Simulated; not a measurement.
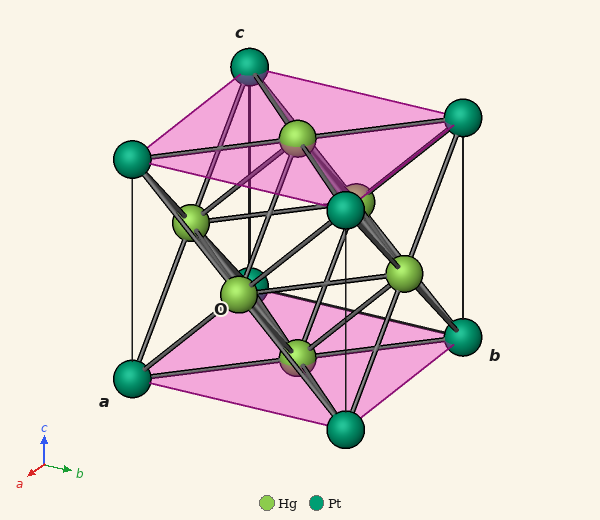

Every member of one family of equally spaced planes, hx + ky + lz = a whole number, that cuts the unit cell is shaded (one member passes through the origin O). Crystal: Hg₃Pt, the input geometry of an electronic-structure calculation (not necessarily at equilibrium). Geometry calculated from the standardised cell; symmetry tolerance 0.002 Å.

a = 4.184 Å, b = 4.184 Å, c = 4.184 Å, α = 90.00°, β = 90.00°, γ = 90.00°.

Question: Which (hkl) family is drawn?

Answer: (0 0 1); the opposite sign names the same planes. The member next to the origin meets the axes a never, b never, c at 1.

Question: What is the spacing?

Answer: d = 4.184 Å.

Question: Which atoms of the cell lie in these planes (within 0.03 Å)?

Answer: 1 of the 3 Hg, the Pt atom.

Question: The space group is No. 221, Pm-3m. How many reflections hkl are equivalent to this one (itself included), and does it occur?

Answer: 6 reflections are equivalent in the Laue class m-3m. The space group allows the reflection.

The LDA single point behind this (4 atoms in its input) took 22 s of wall time on one thread (processor not recorded). The program was a development build.
